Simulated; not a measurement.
## Run report: Ta2Si, single-point calculation

Ta2Si (I-42m, 6 atoms in the cell), computed with DFT r2SCAN, scalar-relativistic, plane waves, PAW, no spin polarisation.

The structure derives from a Materials Project entry. It belongs to a series of runs on one base structure; here: mode 9 (162.5 1/cm) frozen in, largest displacement +0.037 A. Figures and captions count atoms from 1; the log counts them from 0 in places.

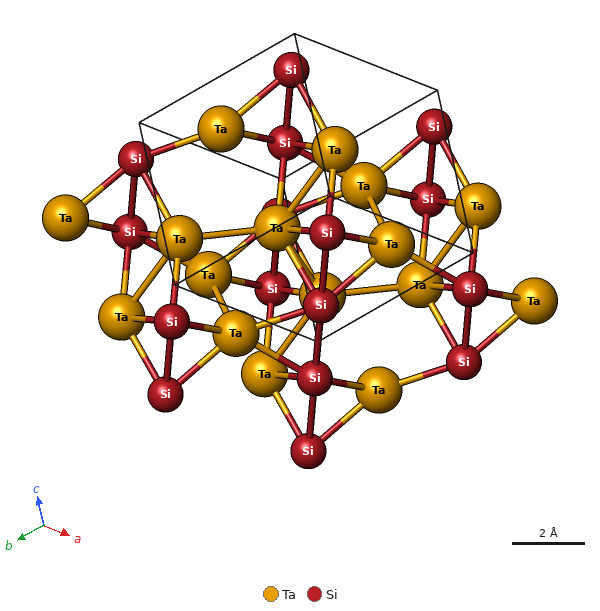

Figure 1. The structure as given in the input (ball-and-stick view of the cell of the calculation, repeated 2 × 2 × 1, seen at an oblique angle). An atom can appear more than once, as a periodic image.

## Input file
```yaml
crystal:
  lattice:
    - [-3.0841136445, 3.0841136445, 2.5247022101]
    - [3.0841136445, -3.0841136445, 2.5247022101]
    - [3.0841136445, 3.0841136445, -2.5247022101]
  atoms:
    - { symbol: Ta, position: [0.6710111401, 0.8438420967, 0.5] }
    - { symbol: Ta, position: [0.8289888599, 0.3289888599, 0.1728309566] }
    - { symbol: Ta, position: [0.3438420967, 0.1710111401, 0.5] }
    - { symbol: Ta, position: [0.1561579033, 0.6561579033, 0.8271690434] }
    - { symbol: Si, position: [0.25, 0.25, 0.0] }
    - { symbol: Si, position: [0.75, 0.75, 0.0] }
basis:
  ecutwfc: 500
kpoints:
  mp_grid: { grid: [12, 12, 12] }
hamiltonian:
  xc: r2scan
scf:
  occupations: { method: gaussian, width: 0.15 }
output:
  forces: true
  stress: true
  eigenvalues: true
  write_density: true
  write_potential: true
  elf: true
  volumetric_format: npy
```

Hardware: 2 threads of Oxide Virtual Turin-like (Zen 5), 32 GiB of memory available, shared host.

Launch command:
```bash
dft run input.yaml --threads 2 --pin off --max-ram 5120MiB --backend cpu --events-out ev --progress --plain --runs-dir out
```

## Log
```
Engine: dft, x86_64-unknown-linux-gnu
Pseudopotentials: kind: paw
Pseudopotential: Ta, paw, valence charge 13, recommended cutoff 500 eV (meta_gga), Ta.paw
Pseudopotential: Si, paw, valence charge 4, recommended cutoff 500 eV (meta_gga), Si.paw
Functional definition: r2SCAN
  parameter k0 = 0.174
  parameter k1 = 0.065
  parameter a1 = 4.9479
  exchange = r2scan_x(k0 = k0, k1 = k1, a1 = a1)
  correlation = r2scan_c
Crystal: 6 atoms, lattice volume = 96.057 Å³
Basis set: ecut = 500 eV, 2441 PW (Γ), exchange–correlation on 160×160×160 points (64 copies of the dense FFT grid, shifted against one another)
Bands: 36, of which v1, the nominal top of the filled ones, is band 30 counted from 1 (29 counted from 0)
Symmetry: 8 space group operations
Space group: I-42m (ITA 121), of the structure as read, at distance tolerance 4.6e-5 Å
k-points: 163 of 1728 (time reversal used)
Non-local potential: Ta, projectors of the file, l = 0: 3, l = 1: 2, l = 2: 2, l = 3: 1
Non-local potential: Si, projectors of the file, l = 0: 2, l = 1: 2, l = 2: 2
PAW form: soft (Blöchl's): semilocal exchange-correlation on the pseudo side does not see the compensation charge
PAW frozen core: Ta, regenerated for the run's functional (the file was generated under x = pbe(κ = 0.804, μ = 0.2195149727645171), c = pbe(β = 0.06672455060314922))
PAW frozen core: Si, regenerated for the run's functional (the file was generated under x = pbe(κ = 0.804, μ = 0.2195149727645171), c = pbe(β = 0.06672455060314922))
PAW one-centre angular grid: Ta, 590 points (default); XC on 160 Gauss nodes
PAW one-centre angular grid: Si, 302 points (default); XC on 160 Gauss nodes
Initial density: superposition of atomic densities (neutral atoms: chi_scale 0, normalization atom), corrected by the library's trained network
Initial wavefunctions: pseudopotential atomic-orbital guess
Functional: x = r2scan, c = r2scan; τ floored in thin density (d = 2e-4 eV/Å³)
SCF iter   1: F=—  HF=-41058.950532 eV  |F-HF|=—  |Δ(HF+E_count)|=         —  Δρ=5.89e-3  dr2=2.51e-2  dr2_τ=9.90e-2  ethr=1.77e-3  ⟨swp⟩=5.4  Hψ=24712  notcnv=0
preconditioner: auto → Kerker (q_TF=auto, 2.522 Å⁻¹)  [metal: Δε(μ)=0.016 eV  Ē_g=5.782 eV  σ=0.150 eV  W_gap=0.06  n_scr=18 (ndim 8)  ℏωp=20.0 eV  f_vac=0.000  D(μ)=3.06/eV (n_scr^D=16)]
SCF iter   2: F=—  HF=-41059.037491 eV  |F-HF|=—  |Δ(HF+E_count)|=   8.70e-2  Δρ=4.03e-3  dr2=1.02e-2  dr2_τ=7.47e-4  ethr=4.19e-5  ⟨swp⟩=2.0  Hψ=11087  notcnv=0
SCF iter   3: F=—  HF=-41059.039703 eV  |F-HF|=—  |Δ(HF+E_count)|=   2.21e-3  Δρ=4.75e-4  dr2=2.37e-4  dr2_τ=1.28e-4  ethr=1.69e-5  ⟨swp⟩=2.0  Hψ=8074  notcnv=0
SCF iter   4: F=—  HF=-41059.039728 eV  |F-HF|=—  |Δ(HF+E_count)|=   2.53e-5  Δρ=1.50e-4  dr2=1.93e-5  dr2_τ=1.01e-6  ethr=3.95e-7  ⟨swp⟩=2.0  Hψ=8133  notcnv=0
SCF iter   5: F=—  HF=-41059.039729 eV  |F-HF|=—  |Δ(HF+E_count)|=   1.12e-6  Δρ=2.67e-5  dr2=7.53e-7  dr2_τ=1.21e-7  ethr=3.22e-8  ⟨swp⟩=2.0  Hψ=8090  notcnv=0
SCF iter   6: F=-41059.039729 eV  HF=-41059.039729 eV  |F-HF|=4.22e-10  |Δ(HF+E_count)|=   9.80e-8  Δρ=9.73e-6  dr2=7.48e-8  dr2_τ=4.75e-9  ethr=1.67e-10  ⟨swp⟩=14.0  Hψ=45157  notcnv=0
SCF 1 converged in 6 iterations: F = -41059.039729 eV  dr2 = 7.48e-8
  greatest PAW one-centre occupation: 0.998 electrons in one spin orbital (limit 2), on the Ta atom at site 3 (counted from 0), in its partial waves of l = 0
```

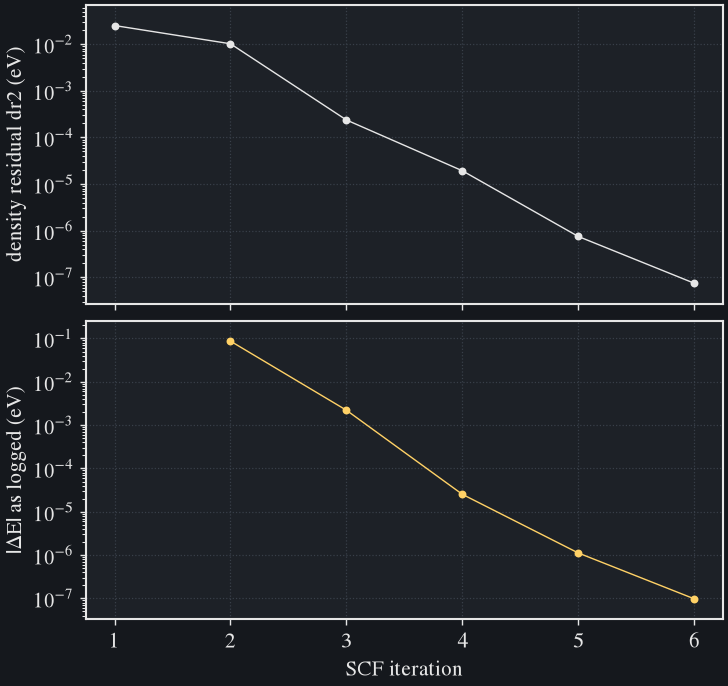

Figure 2. Convergence of the self-consistent field: density residual dr2 and size of the energy change against the SCF iteration. The residual falls at every step.

```
SCF converged after 6 iterations
Free energy (F): -41059.039729 eV
Harris-Foulkes:  -41059.039729 eV  (|F-HF|=4.22e-10)
Internal energy: -41059.005363 eV  (E = F + TS)
E sigma→0 (E₀):  -41059.022546 eV
Entropy (-TS):   -0.034366 eV (-5.728 meV/atom)
Fermi energy:    17.543834 eV
--- Per-component energies (eV) ---
  E_band       = -470.286031
  E_kinetic    = 1557.385963
  E_local      = -2483.428221  (includes V_loc(G=0)·N_el)
  E_nonlocal   = 106.870619
  E_hartree    = 891.784216
  E_xc         = -926.466274
  E_vxc        = -995.588097  (∫ρ·V_xc dr)
  E_paw        = -34731.354965  (= ΣΔE_a)
  E_vpaw       = -487.730584  (= ΣTr[D̂ρ^β])
  E_aug_tail   = 0.000323  (compensation charges beyond the density's cutoff)
  E_vtau       = 48.640452  (kinetic-family band-sum trace: ∫τ·v_τ [+ j·A + Jᵃ·Aᵃ] dr)
  E_ewald      = -5470.619037
  E_core_change = -3.177987  (= ΣΔE_core)
  E_smearing   = -0.034366  (= −TS)
  E_closure    = -0.000000  (closes the sum)
  Σ components = -41059.039729   (vs F -41059.039729, Δ=0.00e0)
--- Forces (eV/Å), atoms counted from 1 ---
  atom   1  Ta     0.00018068    -0.00018068    -0.65729429
  atom   2  Ta     0.00018068     0.00018068     0.65729429
  atom   3  Ta    -0.00018068     0.00018068    -0.65729429
  atom   4  Ta    -0.00018068    -0.00018068     0.65729429
  atom   5  Si    -0.00000000     0.00000000     0.00000000
  atom   6  Si     0.00000000     0.00000000     0.00000000
  max |Σ_I F_I| component: 1.39e-17 eV/Å
--- Stress (GPa, compression-positive) ---
        0.188506       0.000000       0.000000
        0.000000       0.188506      -0.000000
        0.000000      -0.000000       0.253814
  P = ⅓ Tr σ = 0.2103 GPa (2.103 kbar)
--- Band table (eV; the first three rows and the last of 163) ---
  k-point 0: bands = ["-52.1296", "-52.0863", "-52.0407", "-52.0407", "-18.1993", "-18.1993", "-18.1899", "-18.1329", "-18.1329", "-18.1034", "-18.0886", "-17.9733", "-17.8424", "-17.5832", "-17.5712", "-17.5712", "4.8311", "9.7606", "12.1890", "12.4947", "12.9832", "12.9832", "14.7986", "14.7986", "14.8357", "14.8357", "14.8835", "15.3451", "17.7636", "17.8268", "18.5498", "18.9522", "18.9522", "19.2903", "19.2903", "19.3628"]
  k-point 1: bands = ["-52.1285", "-52.0863", "-52.0418", "-52.0407", "-18.2193", "-18.1996", "-18.1746", "-18.1383", "-18.1333", "-18.0920", "-18.0831", "-17.9777", "-17.8322", "-17.5853", "-17.5817", "-17.5716", "4.8922", "9.7995", "12.0315", "12.1211", "13.1456", "13.3179", "14.6763", "14.7368", "14.8068", "14.8418", "14.9256", "15.3694", "17.5770", "17.8548", "18.4691", "18.6737", "18.8691", "19.3653", "19.5670", "19.7218"]
  k-point 2: bands = ["-52.1255", "-52.0862", "-52.0451", "-52.0407", "-18.2352", "-18.1986", "-18.1751", "-18.1449", "-18.1342", "-18.0702", "-18.0631", "-17.9894", "-17.8056", "-17.6108", "-17.5917", "-17.5729", "5.0679", "9.9112", "11.5675", "11.7482", "13.4315", "13.5974", "14.5584", "14.6023", "14.8433", "14.8532", "15.0201", "15.2542", "17.3607", "17.9342", "18.2809", "18.2886", "18.6076", "19.6512", "20.0961", "20.2983"]
  k-point 162: bands = ["-52.0803", "-52.0803", "-52.0699", "-52.0671", "-18.3658", "-18.3135", "-18.1816", "-18.0947", "-18.0947", "-18.0102", "-17.9311", "-17.8634", "-17.7119", "-17.7119", "-17.6651", "-17.6651", "6.9749", "9.9352", "10.8194", "10.8194", "11.4819", "13.7235", "13.7235", "14.0315", "15.1667", "15.9636", "16.4518", "16.4665", "16.4665", "16.4885", "17.3330", "17.8833", "18.3391", "18.3391", "20.5059", "21.1534"]
```

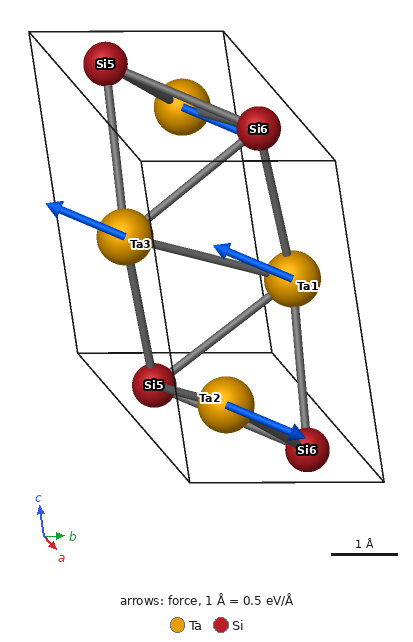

Figure 3. Forces on the atoms as blue arrows (ball-and-stick view of the cell of the calculation, seen at an oblique angle; atoms are numbered from 1 in the order of the input). The largest act on all 4 Ta atoms (0.66 eV/Å). The geometry is not a stationary point of this energy.

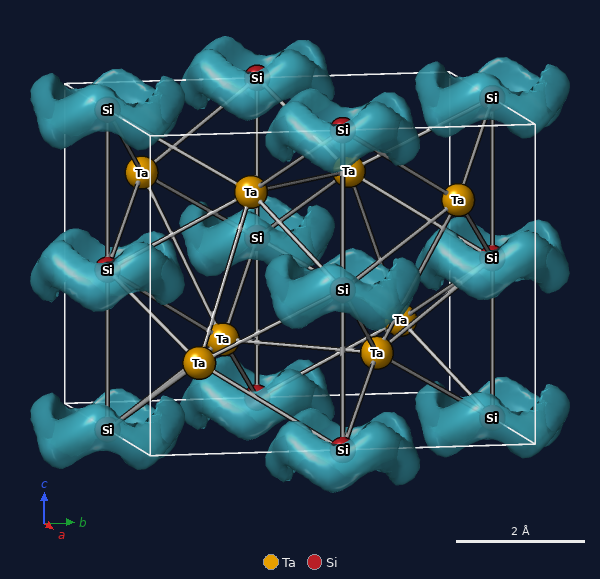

Figure 4. Isosurface of the ELF at 0.7 (cyan), seen slightly off an axis. Core shells and regions of very low density are left out. Sticks mark near contacts. The outline is the cell set on symmetry axes. Along the contacts the grid gives the following. Si–Si (2.52 Å): the ELF peaks at about 0.65 between the atoms. Ta–Si (2.61 Å): the ELF is about 0.30 at the midpoint. The fields are those of the smooth PAW valence density.

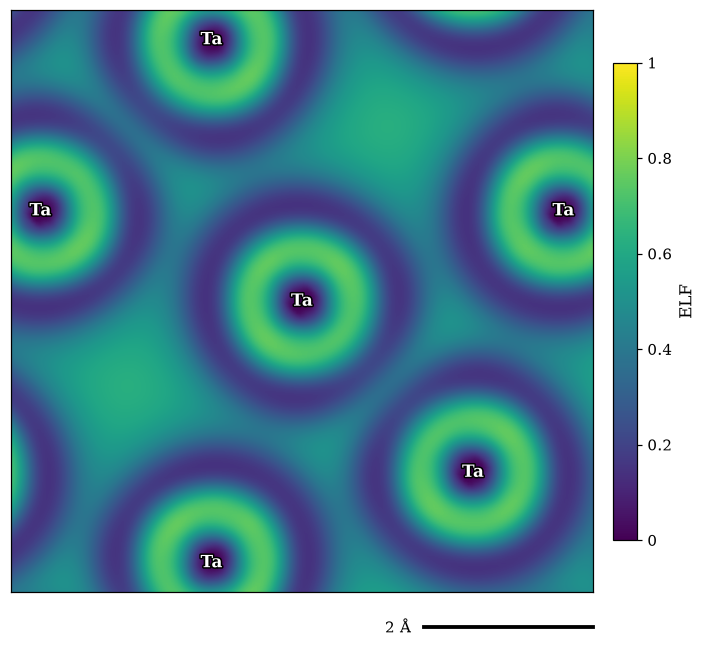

Figure 5. Electron localisation function on the (001) plane of the conventional cell. Atoms in the plane: Ta. Ta–Ta (2.85 Å): the ELF is about 0.35 at the midpoint; no localised pair between them. The strong features right at Ta lie inside the PAW spheres (semicore, d or f shells) and say nothing about bonding.

## Key numbers

```json
{"quantity": "outcome", "value": "converged"}
{"quantity": "space group (tolerance 0.01 Å)", "value": "I-42m (121)"}
{"quantity": "electrons treated", "value": "60"}
{"quantity": "free energy", "value": "−41059.0397 eV"}
{"quantity": "Fermi energy", "value": "17.544 eV"}
{"quantity": "gap on the k-point mesh", "value": "none (metallic)"}
{"quantity": "pressure", "value": "0.21 GPa"}
{"quantity": "largest force (length of the vector)", "value": "0.657 eV/Å"}
{"quantity": "wall time", "value": "34 s (CPU time 66 s)"}
{"quantity": "peak memory", "value": "0.96 GiB"}
```

## Notes

Spin–orbit coupling is left out, which matters for Ta.
